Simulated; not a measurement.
# Neighbours in MnTlCl₃, shell by shell

MnTlCl₃, cubic, space group Pm3̄m (No. 221), with a = 4.912 Å. This is the relaxed structure, by PBEsol.

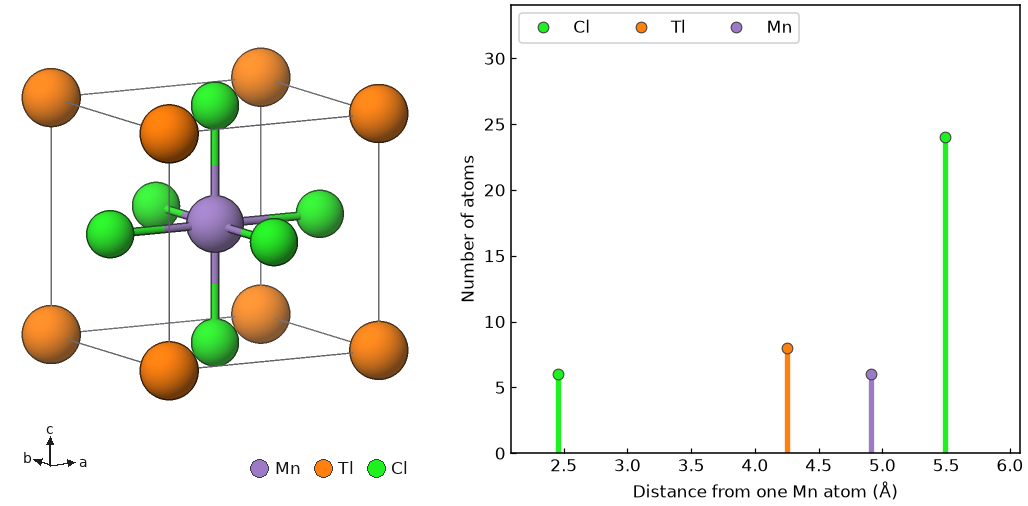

Counting outward from one Mn, the atoms come in shells: 6 Cl at 2.46 Å, 8 Tl at 4.25 Å, 6 Mn at 4.91 Å and 24 Cl at 5.49 Å. These are the distances at which a pair distribution function of the crystal peaks. The nearest other Mn atoms lie 4.91 Å away, 2.00 times as far as the first shell.

| distance (Å) | element | atoms |
| --- | --- | --- |
| 2.456 | Cl | 6 |
| 4.254 | Tl | 8 |
| 4.912 | Mn | 6 |
| 5.492 | Cl | 24 |

Whether MnTlCl₃ takes this structure at room conditions isn't tested here.

Run time: 13 s on 4 threads of Arm Neoverse V2, shared host (cell relaxation, PBEsol, spin-polarised, MnTlCl3, 10 atoms, k-mesh 6×6×6, cutoff 420 eV).
